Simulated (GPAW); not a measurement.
# Core-hole calculation of the Ag L₃ edge in LiAg (Pm-3m)

Aim: the near-edge shape at the Ag L₃ edge of LiAg (Pm-3m), and what the core hole does to it.

Main program and level: GPAW 26.7.0; X-ray absorption from dipole matrix elements to empty bands, plane-wave PAW LDA.

## (1) Starting point

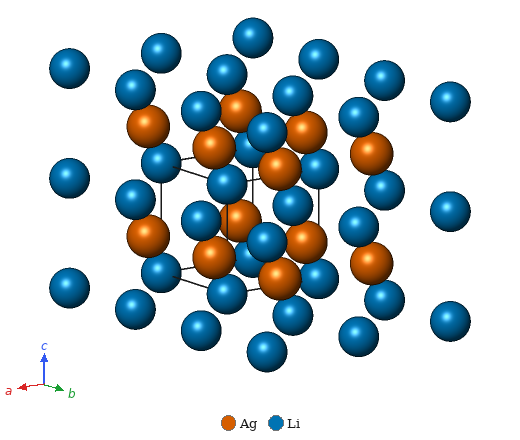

The starting structure, seen from a free direction (silver orange, lithium blue). 2×3×2 cells are drawn. Some periodic images of atoms are drawn too.

As a file:

```cif
data_structure
_symmetry_space_group_name_H-M 'Pm-3m'
_symmetry_Int_Tables_number 221
_cell_length_a 3.1680
_cell_length_b 3.1680
_cell_length_c 3.1680
_cell_angle_alpha 90.000
_cell_angle_beta 90.000
_cell_angle_gamma 90.000
_cell_volume 31.79
loop_
_atom_site_label
_atom_site_type_symbol
_atom_site_symmetry_multiplicity
_atom_site_Wyckoff_symbol
_atom_site_fract_x
_atom_site_fract_y
_atom_site_fract_z
_atom_site_occupancy
Ag1 Ag 1 b 0.50000 0.50000 0.50000 1
Li1 Li 1 a 0.00000 0.00000 0.00000 1
```

## (2) The field without a hole

A plain self-consistent run shows whether there is a gap, which decides the set-up of the core-hole run.

File scf.py:

```python
import numpy as np
from ase import Atoms
from ase.parallel import parprint, paropen
from gpaw import GPAW, PW, FermiDirac, Mixer, MixerDif, setup_paths
from gpaw.test import gen
setup_paths.insert(0, '.')
gen('Ag', name='nch2p', xcname='LDA', corehole=(2, 1, 0), write_xml=True)
from gpaw.mpi import world
world.barrier()

atoms = Atoms('AgLi',
    cell=[[3.168, 0, 0],
     [0, 3.168, 0],
     [0, 0, 3.168]],
    scaled_positions=[[0.5, 0.5, 0.5],
     [0, 0, 0]],
    pbc=True)
atoms.calc = calc = GPAW(legacy_gpaw=True, mode=PW(500, force_complex_dtype=True), xc='LDA', setups={0: 'nch2p'},
    kpts={'size': (8, 8, 8), 'gamma': True}, occupations=FermiDirac(0.05),
    charge=0, mixer=Mixer(0.1, 5, 50), maxiter=150,
    convergence={'density': 0.0001, 'eigenstates': 1e-6}, txt='scf.txt')
energy = atoms.get_potential_energy() + calc.get_reference_energy()
ef = calc.get_fermi_level()
out = dict(energy=energy, fermi=ef, forces=atoms.get_forces().tolist())
parprint(f'all-electron energy {energy:.4f} eV, Fermi level {ef:.4f} eV')
ev = np.array([[calc.get_eigenvalues(k, s) for k in range(len(calc.get_ibz_k_points()))] for s in range(calc.get_number_of_spins())])
out['homo'], out['lumo'], out['counts'] = ev[ev < ef].max(), ev[ev > ef].min(), sorted(set((ev < ef).sum((0, 2)).tolist()))
out['filled'] = (ev[:, 0] < ef).sum(1).tolist()
import json
with paropen('out.json', 'w') as f:
    json.dump(out, f)
```

On the command line:

```bash
$ OMP_NUM_THREADS=1 mpirun -n 4 gpaw python scf.py
```

Numbers of over 12 decimals in the logs are rounded to 6 here.

The log of the run:

```text
Input parameters:
  convergence: {density: 0.0001,
                eigenstates: 1e-06}
  kpts: {gamma: True,
         size: (8, 8, 8)}
  maxiter: 150
  mixer: {backend: pulay,
          beta: 0.1,
          method: separate,
          nmaxold: 5,
          weight: 50}
  mode: {ecut: 500.0,
         force_complex_dtype: True,
         name: pw}
  occupations: {fixmagmom: False,
                name: fermi-dirac,
                width: 0.05}
  setups: {0: nch2p}

Initialize ...

[... PAW data sets ...]

Reference energy: -144664.141049  # eV

Spin-paired calculation

[... convergence settings ...]
Symmetries present (total): 48
  [... symmetry matrices ...]

512 k-points: 8 x 8 x 8 Monkhorst-Pack grid + [1/16,1/16,1/16]
35 k-points in the irreducible part of the Brillouin zone
       k-points in crystal coordinates                weights
   0:     0.00000000    0.00000000    0.00000000          1/512
   1:     0.12500000    0.00000000    0.00000000          6/512
   2:     0.12500000    0.12500000    0.00000000         12/512
   3:     0.12500000    0.12500000    0.12500000          8/512
   4:     0.25000000    0.00000000    0.00000000          6/512
   5:     0.25000000    0.12500000    0.00000000         24/512
   6:     0.25000000    0.12500000    0.12500000         24/512
   7:     0.25000000    0.25000000    0.00000000         12/512
   8:     0.25000000    0.25000000    0.12500000         24/512
   9:     0.25000000    0.25000000    0.25000000          8/512
          ...
  34:     0.50000000    0.50000000    0.50000000          1/512

Wave functions: Plane wave expansion
  Cutoff energy: 500.000 eV
  Number of coefficients (min, max): 784, 840
  Pulay-stress correction: 0.000000 eV/Ang^3 (de/decut=0.000000)
  Using FFTW library
  Wavefunction extrapolation:
    Improved wavefunction reuse through dual PAW basis

Occupation numbers: Fermi-Dirac:
  width: 0.0500  # eV

Eigensolver
   Davidson(niter=2)

Densities:
  Coarse grid: 18*18*18 grid
  Fine grid: 36*36*36 grid
  Total Charge: 0.000000

Density mixing:
  Method: separate
  Backend: pulay
  Linear mixing parameter: 0.1
  old densities: 5
  Width of damping distribution: 1.1
  Damping of long wavelength oscillations: 50

[... Hamiltonian set-up ...]
Number of atoms: 2
Number of atomic orbitals: 16
Number of bands in calculation: 15
Number of valence electrons: 18
Bands to converge: occupied

... initialized

Initializing position-dependent things.

Density initialized from atomic densities
Creating initial wave functions:
  15 bands from LCAO basis set

Positions:
   0 Ag     1.584000    1.584000    1.584000    ( 0.0000,  0.0000,  0.0000)
   1 Li     0.000000    0.000000    0.000000    ( 0.0000,  0.0000,  0.0000)

Unit cell:
           periodic     x           y           z      points  spacing
  1. axis:    yes    3.168000    0.000000    0.000000    18     0.1760
  2. axis:    yes    0.000000    3.168000    0.000000    18     0.1760
  3. axis:    yes    0.000000    0.000000    3.168000    18     0.1760

  Lengths:   3.168000   3.168000   3.168000
  Angles:   90.000000  90.000000  90.000000

Effective grid spacing dv^(1/3) = 0.1760

iter:   1    -7.254777
iter:   2    -6.732672   -2.02  -1.27
iter:   3    -6.379139   -2.08  -1.43
iter:   4    -6.365893   -3.48  -1.86
iter:   5    -6.352052   -3.23  -2.01
iter:   6    -6.351708   -4.56  -2.86
iter:   7    -6.351756c  -5.32  -3.04
iter:   8    -6.351611c  -5.40  -3.11
iter:   9    -6.351610c  -6.63c -4.00
iter:  10    -6.351610c  -7.21c -4.33c

Converged after 10 iterations.

Dipole moment: (0.000000, 0.000000, 0.000000) |e|*Ang

Energy contributions relative to reference atoms: (reference = -144664.141049)

Kinetic:         -3.607208
Potential:       +2.261488
External:        +0.000000
XC:              -5.163353
Entropy (-ST):   -0.003162
Local:           +0.159044
SIC:             +0.000000
--------------------------
Free energy:     -6.353191
Extrapolated:    -6.351610

Showing only first 2 kpts
 Kpt  Band  Eigenvalues  Occupancy
  0     7      0.73800    2.00000
  0     8      0.73800    2.00000
  0     9     11.35353    0.00000
  0    10     11.35353    0.00000

  1     7      0.65299    2.00000
  1     8      0.74507    2.00000
  1     9      9.97513    0.00000
  1    10     11.70832    0.00000

Fermi level: 4.49206

No gap
No difference between direct/indirect transitions

Forces in eV/Ang:
  0 Ag    0.00000    0.00000    0.00000
  1 Li    0.00000    0.00000    0.00000
Scalar-relativistic atomic LDA calculation for Ag (Silver, Z=47)
Core hole in 2p state (2p occupation: 6.0)
750 radial gridpoints.
|------------------------------------------------|
|------------------------------------------------|
[... the atom generator's iteration count ...]

Energy contributions:
-------------------------
Kinetic:    +5510.000836
XC:          -144.101411
Potential: -10674.873107
-------------------------
Total:      -5308.973682

state      eigenvalue         ekin         rmax
-----------------------------------------------
1s^2.0 :  -928.776947  1179.357643        0.020
2s^2.0 :  -136.824728   242.894140        0.114
2p^6.0 :  -122.903624   232.029195        0.091
3s^2.0 :   -25.066491    67.390895        0.333
3p^6.0 :   -20.478896    62.614659        0.326
3d^10.0:   -13.189680    56.492786        0.273
4s^2.0 :    -3.490816    17.123243        0.822
4p^6.0 :    -2.156374    14.169811        0.875
4d^10.0:    -0.281652     7.720670        1.037
5s^1.0 :    -0.173029     1.452445        2.486
5p^0.0 :    -0.031010     0.511555        3.670
-----------------------------------------------
(units: Bohr and Hartree)

Generating PAW setup
Kinetic energy of the core from tauc = 5480.834994470322
Cutoffs:
rc(s)=2.430
rc(p)=2.510
rc(d)=2.230
rc(vbar)=2.460
rc(comp)=2.370
rc(nct)=2.510

Kinetic energy of the core states: 5346.322821
Charge: 0.0
Core electrons: 30.0
Valence electrons: 17.0
Pseudo-core charge: 0.069447
Shape function alpha=1.780
Pseudo-electron charge 6.189384
state    eigenvalue         norm
--------------------------------
5s(1) :    -0.173029     1.052842
*s    :     0.826971
4p(6) :    -2.156374     0.098157
5p(0) :    -0.031010     1.000632
4d(10):    -0.281652     0.447815
*d    :     0.718348
--------------------------------

Diagonalizing with gridspacing h=0.050

state   all-electron     PAW
-------------------------------
5s:      -0.173029    -0.173164
4p:      -2.156374    -2.156890
4d:      -0.281652    -0.282465
*f:                    0.070818
-------------------------------
all-electron energy -144670.4927 eV, Fermi level 4.4921 eV
```

The job ended after 6 s (4 MPI ranks of Intel Xeon Platinum 8488C (Sapphire Rapids), shared host; peak memory 0.16 GiB).

The mesh shows no gap, so the system is treated as a metal and the core electron is put at the Fermi level (neutral cell).

## (3) Spectrum without a core hole, Ag atom 1

Without a hole the spectrum is the empty density of states of the right symmetry on the absorber, weighted by matrix elements. It needs only the small cell and serves as the baseline. The data set with a hole of occupation 0 only carries the core orbital.

The absorber has 8 Li at 2.74 Å and 6 Ag at 3.17 Å (cube and octahedron, as in bcc, site symmetry m-3m).

File xas.py:

```python
import numpy as np
from ase import Atoms
from ase.parallel import parprint, paropen
from gpaw import GPAW, PW, FermiDirac, Mixer, MixerDif, setup_paths
from gpaw.test import gen
setup_paths.insert(0, '.')
gen('Ag', name='nch2p', xcname='LDA', corehole=(2, 1, 0), write_xml=True)
from gpaw.mpi import world
world.barrier()

atoms = Atoms('AgLi',
    cell=[[3.168, 0, 0],
     [0, 3.168, 0],
     [0, 0, 3.168]],
    scaled_positions=[[0.5, 0.5, 0.5],
     [0, 0, 0]],
    pbc=True)
atoms.calc = calc = GPAW(legacy_gpaw=True, mode=PW(500, force_complex_dtype=True), xc='LDA', setups={0: 'nch2p'},
    kpts={'size': (11, 11, 11), 'gamma': True}, occupations=FermiDirac(0.1),
    charge=0, mixer=Mixer(0.1, 5, 50), maxiter=150,
    convergence={'density': 0.0001, 'eigenstates': 1e-6}, txt='scf.txt')
energy = atoms.get_potential_energy() + calc.get_reference_energy()
ef = calc.get_fermi_level()
out = dict(energy=energy, fermi=ef, forces=atoms.get_forces().tolist())
parprint(f'all-electron energy {energy:.4f} eV, Fermi level {ef:.4f} eV')
ev = np.array([[calc.get_eigenvalues(k, s) for k in range(len(calc.get_ibz_k_points()))] for s in range(calc.get_number_of_spins())])
out['homo'], out['lumo'], out['counts'] = ev[ev < ef].max(), ev[ev > ef].min(), sorted(set((ev < ef).sum((0, 2)).tolist()))
out['filled'] = (ev[:, 0] < ef).sum(1).tolist()

from ase.units import Ha
from gpaw.xas import dipole_matrix_elements
nb = int(calc.get_number_of_electrons() / 2) + 22
top = nb
nscf = calc.fixed_density(kpts={'size': (8, 8, 8), 'gamma': True},
    convergence={'eigenstates': 1.0}, txt='nscf.txt')
nscf.diagonalize_full_hamiltonian(nbands=nb)
cell = atoms.cell.array
ops = [cell.T @ U.T @ np.linalg.inv(cell.T) for U in nscf.wfs.kd.symmetry.op_scc]
E = np.arange(-25, 34, 0.1)
fwhm = np.interp(E, [4, 25], [2.4, 3.5])
Y, X, zero, highest = 0, 0, 1e9, 1e9
for spin in range(nscf.get_number_of_spins()):
    wfs = nscf.wfs
    mine = wfs.bd.get_slice()  # this rank's bands
    A = dipole_matrix_elements(wfs.setups[0])
    eps = np.zeros((wfs.kd.nibzkpts, nb))
    d = np.zeros((3, A.shape[1], wfs.kd.nibzkpts, nb), complex)
    for kpt in wfs.kpt_u:
        if kpt.s == spin and 0 in kpt.P_ani:
            eps[kpt.k, mine] = kpt.eps_n * Ha
            d[:, :, kpt.k, mine] = (kpt.weight * wfs.nspins / 2) ** 0.5 * np.inner(A, kpt.P_ani[0])
    world.sum(eps)
    world.sum(d)
    T = np.einsum('amkn,bmkn->abkn', d, d.conj()).real
    T = sum(np.einsum('ai,ijkn,bj->abkn', R, T, R) for R in ops) / len(ops)
    empty = eps > ef
    zero, highest = min(zero, eps[empty].min()), min(highest, eps[:, top - 1].min())
    lines = [(eps, T, empty)] if spin == 0 else lines + [(eps, T, empty)]
for eps, T, empty in lines:
    f = np.einsum('aakn->akn', T).reshape(3, -1)
    x = eps.ravel() - zero
    w = np.interp(x, E, fwhm) / 2.35482
    g = np.exp(-0.5 * ((E[:, None] - x) / w) ** 2) / (w * (2 * np.pi) ** 0.5)
    Y = Y + (f * empty.ravel()) @ g.T
    X = X + (f * ~empty.ravel()) @ g.T
out.update(E=E.round(2).tolist(), xas=Y.tolist(), xes=X.tolist(), zero=zero, valid=highest - zero, nk=len(eps), nb=nb)
for i in range(0, len(E), 10):
    parprint(f'{E[i]:7.2f}', *(f'{v:10.3e}' for v in Y[:, i]))
import json
with paropen('out.json', 'w') as f:
    json.dump(out, f)
```

On the command line:

```bash
$ OMP_NUM_THREADS=1 mpirun -n 4 gpaw python xas.py
```

The log of the run:

```text
Input parameters:
  convergence: {density: 0.0001,
                eigenstates: 1e-06}
  kpts: {gamma: True,
         size: (11, 11, 11)}
  maxiter: 150
  mixer: {backend: pulay,
          beta: 0.1,
          method: separate,
          nmaxold: 5,
          weight: 50}
  mode: {ecut: 500.0,
         force_complex_dtype: True,
         name: pw}
  occupations: {fixmagmom: False,
                name: fermi-dirac,
[...]
*d    :     0.718348
--------------------------------

Diagonalizing with gridspacing h=0.050

state   all-electron     PAW
-------------------------------
5s:      -0.173029    -0.173164
4p:      -2.156374    -2.156890
4d:      -0.281652    -0.282465
*f:                    0.070818
-------------------------------
all-electron energy -144670.4673 eV, Fermi level 4.5913 eV
[...]
32.00  4.695e-06  4.695e-06  4.695e-06
  33.00  4.409e-06  4.409e-06  4.409e-06
[key lines of the parts left out:]
Converged after 10 iterations.
Dipole moment: (0.000000, 0.000000, 0.000000) |e|*Ang
Free energy:     -6.336262
Fermi level: 4.59129
```

Elapsed: 15 s, on 4 MPI ranks; peak memory 0.25 GiB; 58 s of CPU time.

The Ag L₃ spectrum, Ag atom 1, no core hole (energy from the lowest empty level; intensity scaled to a mean of 1 over the first 20 eV):

```tsv
E (eV)	intensity
-2.0	0.02
-0.5	0.25
1.0	0.71
2.5	0.72
4.0	0.79
5.5	1.15
7.0	1.65
8.5	1.40
10.0	1.12
11.5	1.00
13.0	0.94
14.5	0.99
16.0	0.82
17.5	0.76
19.0	1.01
20.5	1.25
22.0	1.30
23.5	1.27
25.0	1.23
26.5	1.21
28.0	1.16
29.5	1.18
31.0	1.29
```

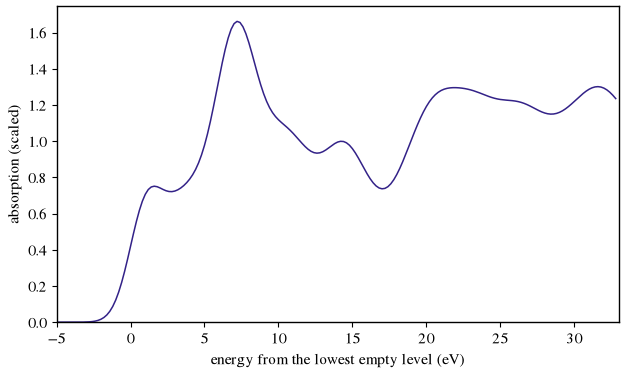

The Ag L₃ edge, Ag atom 1, no core hole: main maxima at 7.2, 14.2 and 21.8 eV.

Main maxima below 30 eV (height): 7.2 eV (1.66), 14.2 eV (1.00) and 21.8 eV (1.30). At an L edge the dipole rule selects empty d and s states; the absorber's d shell is nominally full, so the onset shows only d character mixed into the empty bands.

The same matrix elements for filled bands give the Ag L₃ emission of Ag atom 1 (ground-state approximation; energy from the lowest empty level, largest value 1):

```tsv
E (eV)	emission
-24.0	0.00
-22.5	0.00
-21.0	0.00
-19.5	0.00
-18.0	0.00
-16.5	0.00
-15.0	0.00
-13.5	0.00
-12.0	0.00
-10.5	0.00
-9.0	0.00
-7.5	0.03
-6.0	0.45
-4.5	1.00
-3.0	0.40
-1.5	0.06
0.0	0.01
1.5	0.00
3.0	0.00
```

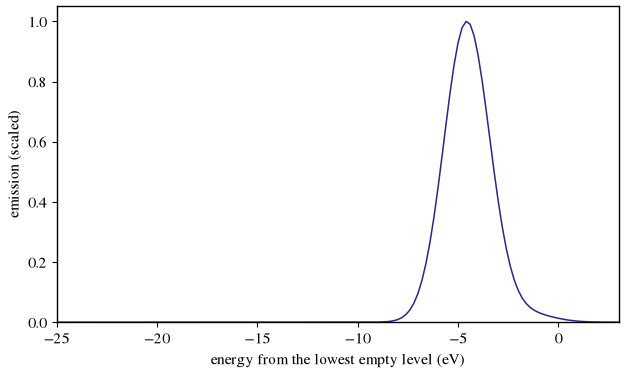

X-ray emission from the filled bands.

Emission maxima: -4.6 eV (1.00).

## (4) Reference energy of the supercell

The photon energy needs a difference of total energies, so the cell and mesh of the coming hole run are first run without a hole.

scf.py: that of step 2 with these lines changed.

```diff
@@ -10,11 +10,17 @@
 
-atoms = Atoms('AgLi',
-    cell=[[3.168, 0, 0],
-     [0, 3.168, 0],
-     [0, 0, 3.168]],
-    scaled_positions=[[0.5, 0.5, 0.5],
-     [0, 0, 0]],
+atoms = Atoms('Ag4Li4',
+    cell=[[3.168, 3.168, 3.168],
+     [-3.168, 3.168, -3.168],
+     [-3.168, -3.168, 3.168]],
+    scaled_positions=[[0.5, 0, 0],
+     [0.5, 0.5, 0.5],
+     [0, 0, 0.5],
+     [0, 0.5, 0],
+     [0, 0, 0],
+     [0, 0.5, 0.5],
+     [0.5, 0, 0.5],
+     [0.5, 0.5, 0]],
     pbc=True)
 atoms.calc = calc = GPAW(legacy_gpaw=True, mode=PW(500, force_complex_dtype=True), xc='LDA', setups={0: 'nch2p'},
-    kpts={'size': (8, 8, 8), 'gamma': True}, occupations=FermiDirac(0.05),
+    kpts={'size': (6, 6, 6), 'gamma': True}, occupations=FermiDirac(0.1),
     charge=0, mixer=Mixer(0.1, 5, 50), maxiter=150,
```

On the command line:

```bash
$ OMP_NUM_THREADS=1 mpirun -n 4 gpaw python scf.py
```

The log of the run:

```text
Input parameters:
  convergence: {density: 0.0001,
                eigenstates: 1e-06}
  kpts: {gamma: True,
         size: (6, 6, 6)}
  maxiter: 150
  mixer: {backend: pulay,
          beta: 0.1,
          method: separate,
          nmaxold: 5,
          weight: 50}
  mode: {ecut: 500.0,
         force_complex_dtype: True,
         name: pw}
  occupations: {fixmagmom: False,
                name: fermi-dirac,
[...]
*s    :     0.826971
4p(6) :    -2.156374     0.098157
5p(0) :    -0.031010     1.000632
4d(10):    -0.281652     0.447815
*d    :     0.718348
--------------------------------

Diagonalizing with gridspacing h=0.050

state   all-electron     PAW
-------------------------------
5s:      -0.173029    -0.173164
4p:      -2.156374    -2.156890
4d:      -0.281652    -0.282465
*f:                    0.070818
-------------------------------
all-electron energy -578681.9271 eV, Fermi level 4.5899 eV
[key lines of the parts left out:]
Converged after 11 iterations.
Dipole moment: (0.000000, 0.000000, -0.000000) |e|*Ang
Free energy:    -25.390484
Fermi level: 4.58988
```

Run time: 21 s. Hardware: 4 MPI ranks; peak memory 0.26 GiB.

Reference energy: -578681.927 eV with the cores included.

(Part 1 of 2 ends here.)

[Banner, clock and machine lines of the logs are left out without a mark of their own.]

[Logs are printed without paths, hosts, clocks, repeated set-up lines and the standing remarks that a program may print on its own settings, such as how far it seeks lower states.]

[Hosts, paths, dates, database ids (printed as entryN), source tags and the programs' standing remarks are cut or masked in the printed files.]

[Lists of maxima count a maximum above −3 eV only where it reaches 4 % of the highest in the window and stands out from its surroundings by 2 % of it (1.5 % where it reaches 55 %); shoulders and weaker maxima are passed over, and of the rest the first, up to two pre-edge ones and the few strongest are named.]
